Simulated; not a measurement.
# Cs3B4P4: from a guess to a relaxed structure

Where does this trial cell of Cs3B4P4 go when cell and atoms are let free?

Computed with an electronic-structure code (DFT PBE, scalar-relativistic, plane waves, PAW, unless a step's input says otherwise).

## 1. The structure to begin with

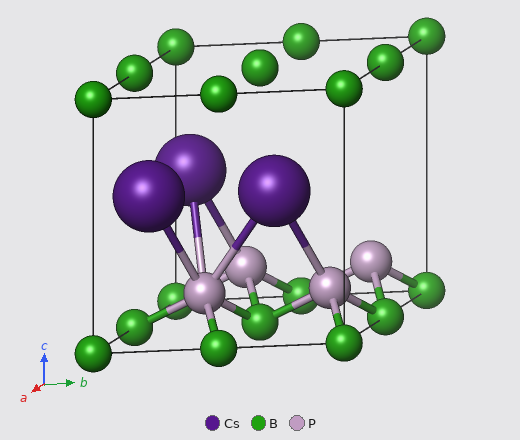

Start, viewed slightly off an axis; caesium purple, boron green, phosphorus pink. Atoms on the faces are drawn again on the opposite ones.

Coordinates:

```cif
data_structure
_symmetry_space_group_name_H-M 'P 1'
_symmetry_Int_Tables_number 1
_cell_length_a 6.0260
_cell_length_b 6.0260
_cell_length_c 6.1387
_cell_angle_alpha 90.000
_cell_angle_beta 90.000
_cell_angle_gamma 120.000
_cell_volume 193.05
loop_
_atom_site_label
_atom_site_type_symbol
_atom_site_fract_x
_atom_site_fract_y
_atom_site_fract_z
_atom_site_occupancy
Cs1 Cs 0.83333 0.66667 0.57769 1
Cs2 Cs 0.83333 0.16667 0.57769 1
Cs3 Cs 0.33333 0.16667 0.57769 1
B1 B 0.00000 0.00000 0.00000 1
B2 B 0.00000 0.50000 0.00000 1
B3 B 0.50000 0.00000 0.00000 1
B4 B 0.50000 0.50000 0.00000 1
P1 P 0.16667 0.33333 0.15538 1
P2 P 0.16667 0.83333 0.15538 1
P3 P 0.66667 0.33333 0.15538 1
P4 P 0.66667 0.83333 0.15538 1
```

A structure generator made this guess: Cs between sheets of the GeAs type, stage 1 (P3m1, No. 156). Its size is a rough estimate.

## 2. Probe: one point on a coarse mesh

Contents of input.yaml:

```yaml
crystal:
  lattice:
    - [6.02597831, 0.0, 0.0]
    - [-3.01298916, 5.2186503, 0.0]
    - [0.0, 0.0, 6.13873392]
  atoms:
    - { symbol: Cs, position: [0.83333333, 0.66666667, 0.57768814] }
    - { symbol: Cs, position: [0.83333333, 0.16666667, 0.57768814] }
    - { symbol: Cs, position: [0.33333333, 0.16666667, 0.57768814] }
    - { symbol: B, position: [0.0, 0.0, 0.0] }
    - { symbol: B, position: [0.0, 0.5, 0.0] }
    - { symbol: B, position: [0.5, 0.0, 0.0] }
    - { symbol: B, position: [0.5, 0.5, 0.0] }
    - { symbol: P, position: [0.16666667, 0.33333333, 0.15537628] }
    - { symbol: P, position: [0.16666667, 0.83333333, 0.15537628] }
    - { symbol: P, position: [0.66666667, 0.33333333, 0.15537628] }
    - { symbol: P, position: [0.66666667, 0.83333333, 0.15537628] }
basis:
  ecutwfc: 420
kpoints:
  mp_grid: { grid: [3, 3, 4] }
hamiltonian:
  xc: pbe
scf:
  occupations: { method: gaussian, width: 0.1 }
  lower_state_search: "off"
output:
  forces: true
  stress: true
  eigenvalues: true
```

The run is started by

```sh
> dft run input.yaml --threads 1 --pin off --max-ram 2560MiB --backend cpu --events-out ev --progress --plain --runs-dir out
```

The program printed:

```text
Warning: RAYON_NUM_THREADS=1 ignored (pool sized by the plan → 1); use --threads N
Engine: dft, x86_64-unknown-linux-gnu
Pseudopotentials: kind: paw
Pseudopotential: Cs, paw, valence charge 9, recommended cutoff 420 eV (normal), Cs.paw
Pseudopotential: B, paw, valence charge 3, recommended cutoff 420 eV (normal), B.paw
Pseudopotential: P, paw, valence charge 5, recommended cutoff 420 eV (normal), P.paw
Functional definition: PBE
  parameter kappa = 0.804
  parameter beta = 0.06672455060314922
  exchange = pbe_x(kappa = kappa, mu = beta*pi^2/3)
  correlation = pbe_c(beta = beta)
Crystal: 11 atoms, lattice volume = 193.048 Å³
Basis set: ecut = 420 eV, 3807 PW (Γ), exchange–correlation on 90×90×90 points (8 copies of the dense FFT grid, shifted against one another)
Bands: 41, of which v1, the nominal top of the filled ones, is band 30 counted from 1 (29 counted from 0)
Symmetry: 6 space group operations
Space group: P3m1 (ITA 156), of the structure as read, at distance tolerance 5.8e-5 Å
k-points: 10 of 36 (time reversal used)
Non-local potential: Cs, projectors of the file, l = 0: 3, l = 1: 2, l = 2: 2, l = 3: 2
Non-local potential: B, projectors of the file, l = 0: 2, l = 1: 2, l = 2: 1
Non-local potential: P, projectors of the file, l = 0: 2, l = 1: 2, l = 2: 2
PAW form: soft (Blöchl's): semilocal exchange-correlation on the pseudo side does not see the compensation charge
PAW one-centre angular grid: Cs, 194 points (default); XC on 64 Gauss nodes
PAW one-centre angular grid: B, 110 points (default); XC on 64 Gauss nodes
PAW one-centre angular grid: P, 110 points (default); XC on 64 Gauss nodes
Initial density: superposition of atomic densities (neutral atoms: chi_scale 0, normalization atom), corrected by the library's trained network
Initial wavefunctions: pseudopotential atomic-orbital guess
Functional: x = pbe(κ = 0.804, μ = 0.2195149727645171), c = pbe(β = 0.06672455060314922)
SCF iter   1: F=—  HF=-20649.814879 eV  |F-HF|=—  |Δ(HF+E_count)|=         —  Δρ=6.44e-3  dr2=1.74e-1  ethr=1.77e-3  ⟨swp⟩=14.2  Hψ=2954  notcnv=0  defer=4
preconditioner: auto → LDOS  [metal: Δε(μ)=0.073 eV  Ē_g=9.697 eV  σ=0.100 eV  W_gap=0.38  n_scr=28 (ndim 8)  ℏωp=19.5 eV  f_vac=0.014  D(μ)=13.12/eV (n_scr^D=144)  β→1.0]
SCF iter   2: F=—  HF=-20649.804362 eV  |F-HF|=—  |Δ(HF+E_count)|=   1.05e-2  Δρ=5.76e-3  dr2=1.05e-1  ethr=2.94e-4  ⟨swp⟩=2.6  Hψ=841  notcnv=0  defer=43
SCF iter   3: F=—  HF=-20649.787144 eV  |F-HF|=—  |Δ(HF+E_count)|=   1.72e-2  Δρ=1.46e-3  dr2=7.45e-3  ethr=1.77e-4  ⟨swp⟩=2.2  Hψ=546  notcnv=0  defer=43
SCF iter   4: F=—  HF=-20649.787272 eV  |F-HF|=—  |Δ(HF+E_count)|=   1.28e-4  Δρ=6.50e-4  dr2=2.22e-3  ethr=1.26e-5  ⟨swp⟩=2.1  Hψ=517  notcnv=0  defer=43
SCF iter   5: F=—  HF=-20649.787080 eV  |F-HF|=—  |Δ(HF+E_count)|=   1.92e-4  Δρ=3.24e-4  dr2=5.82e-4  ethr=3.76e-6  ⟨swp⟩=2.6  Hψ=560  notcnv=0  defer=43
SCF iter   6: F=—  HF=-20649.787006 eV  |F-HF|=—  |Δ(HF+E_count)|=   7.38e-5  Δρ=1.84e-4  dr2=1.58e-4  ethr=9.86e-7  ⟨swp⟩=2.0  Hψ=487  notcnv=0  defer=43
SCF iter   7: F=—  HF=-20649.786981 eV  |F-HF|=—  |Δ(HF+E_count)|=   2.53e-5  Δρ=6.58e-5  dr2=2.08e-5  ethr=2.68e-7  ⟨swp⟩=2.2  Hψ=501  notcnv=0  defer=43
SCF iter   8: F=—  HF=-20649.787008 eV  |F-HF|=—  |Δ(HF+E_count)|=   2.70e-5  Δρ=2.42e-5  dr2=3.86e-6  ethr=3.53e-8  ⟨swp⟩=2.1  Hψ=563  notcnv=0  defer=34
SCF iter   9: F=—  HF=-20649.787007 eV  |F-HF|=—  |Δ(HF+E_count)|=   2.59e-7  Δρ=1.04e-5  dr2=5.52e-7  ethr=6.54e-9  ⟨swp⟩=2.2  Hψ=620  notcnv=0  defer=34
SCF iter  10: F=-20649.787007 eV  HF=-20649.787007 eV  |F-HF|=4.77e-8  |Δ(HF+E_count)|=   6.86e-9  Δρ=4.01e-6  dr2=7.61e-8  ethr=1.69e-10  ⟨swp⟩=11.1  Hψ=2393  notcnv=0
SCF 1 converged in 10 iterations: F = -20649.787007 eV  dr2 = 7.61e-8
SCF converged after 10 iterations
Free energy (F): -20649.787007 eV
Harris-Foulkes:  -20649.787007 eV  (|F-HF|=4.77e-8)
Internal energy: -20649.725659 eV  (E = F + TS)
E sigma→0 (E₀):  -20649.756333 eV
Entropy (-TS):   -0.061349 eV (-5.577 meV/atom)
Fermi energy:    9.849225 eV
--- Per-component energies (eV) ---
  E_band       = 83.449511
  E_kinetic    = 923.473494
  E_local      = -791.968477  (includes V_loc(G=0)·N_el)
  E_nonlocal   = 279.420449
  E_hartree    = 282.611092
  E_xc         = -907.801790
  E_vxc        = -789.587087  (∫ρ·V_xc dr)
  E_paw        = -17792.556533  (= ΣΔE_a)
  E_vpaw       = -103.109862  (= ΣTr[D̂ρ^β])
  E_aug_tail   = -0.000001  (compensation charges beyond the density's cutoff)
  E_ewald      = -2642.903894
  E_smearing   = -0.061349  (= −TS)
  E_closure    = -0.000000  (closes the sum)
  Σ components = -20649.787007   (vs F -20649.787007, Δ=0.00e0)
--- Forces (eV/Å), atoms counted from 1 ---
  atom   1  Cs    -0.00000000     0.06176381     1.27331300
  atom   2  Cs     0.05348902    -0.03088190     1.27331300
  atom   3  Cs    -0.05348902    -0.03088190     1.27331300
  atom   4  B      0.00000000     0.00000000     2.81215131
  atom   5  B      0.29475740     0.17017826     2.90872643
  atom   6  B      0.00000000    -0.34035652     2.90872643
  atom   7  B     -0.29475740     0.17017826     2.90872643
  atom   8  P     -0.00000000     0.48539304    -3.66610946
  atom   9  P      0.42036270    -0.24269652    -3.66610946
  atom  10  P      0.00000000    -0.00000000    -4.35983937
  atom  11  P     -0.42036270    -0.24269652    -3.66610946
  max |Σ_I F_I| component: 1.02e-4 eV/Å
--- Stress (GPa, compression-positive) ---
       25.277823      -0.000000      -0.000000
       -0.000000      25.277823       0.000000
        0.000000       0.000000      -2.067759
  P = ⅓ Tr σ = 16.1626 GPa (161.626 kbar)
--- Band table (eV; the first three rows and the last of 10) ---
  k-point 0: bands = ["-14.0833", "-12.2913", "-12.2913", "-4.3150", "-3.9838", "-1.8734", "-1.8734", "-1.3478", "-0.5358", "-0.3042", "-0.3042", "0.6425", "0.6425", "1.7649", "1.7649", "1.7874", "2.5057", "3.2381", "3.2381", "5.6998", "5.8864", "6.6246", "6.6246", "8.2148", "8.2164", "8.2164", "8.9209", "9.2704", "10.1071", "10.1071", "10.4333", "10.8024", "10.8024", "12.2488", "12.3916", "12.3916", "13.3563", "13.3563", "13.8878", "14.5109", "14.9291"]
  k-point 1: bands = ["-14.0811", "-12.2904", "-12.2904", "-4.4824", "-3.9602", "-1.8058", "-1.8058", "-0.9365", "-0.5812", "-0.5041", "-0.5041", "0.4474", "0.4474", "1.8218", "2.2098", "2.2098", "2.5114", "3.2359", "3.2359", "4.7179", "6.3122", "6.9846", "6.9846", "8.1646", "8.1876", "8.1876", "8.5275", "9.4871", "9.4871", "9.9168", "10.8161", "10.8161", "11.0815", "11.9775", "12.4266", "12.4266", "12.8139", "12.8139", "13.0134", "13.9621", "14.0139"]
  k-point 2: bands = ["-14.0789", "-12.2895", "-12.2895", "-4.6241", "-3.9356", "-1.7242", "-1.7242", "-0.7998", "-0.6925", "-0.6925", "-0.3044", "0.3037", "0.3037", "1.9067", "2.5171", "2.6061", "2.6061", "3.2348", "3.2348", "3.7974", "6.8610", "7.3915", "7.3915", "8.1156", "8.1477", "8.1477", "8.2691", "8.9884", "8.9884", "9.9714", "10.8291", "10.8291", "11.4756", "11.7326", "11.7326", "11.8460", "12.7501", "12.7501", "13.0466", "13.7540", "13.7870"]
  k-point 9: bands = ["-13.3223", "-13.3150", "-12.3275", "-3.2352", "-3.1682", "-2.8262", "-1.7194", "-1.6429", "-0.8985", "0.2878", "0.5020", "0.5097", "0.7581", "0.9869", "0.9981", "1.7643", "2.2566", "4.6187", "5.1720", "5.2406", "5.4726", "5.9272", "5.9499", "5.9620", "7.5541", "7.5800", "7.5990", "7.9533", "9.5986", "9.9042", "10.8607", "10.9136", "11.7608", "12.5124", "12.7955", "13.6802", "13.7284", "13.9506", "14.0370", "14.8442", "14.9489"]
```

Wall time 14 s (1 thread of Intel Xeon at 2.50GHz (Skylake/Cascade Lake), shared host); peak memory 0.44 GiB.

Read-out: pressure 16.2 GPa, largest force 4.36 eV/Å, gap on this mesh none (metal). A cheap, loose relaxation comes first.

(Part 1 of 3 ends here.)
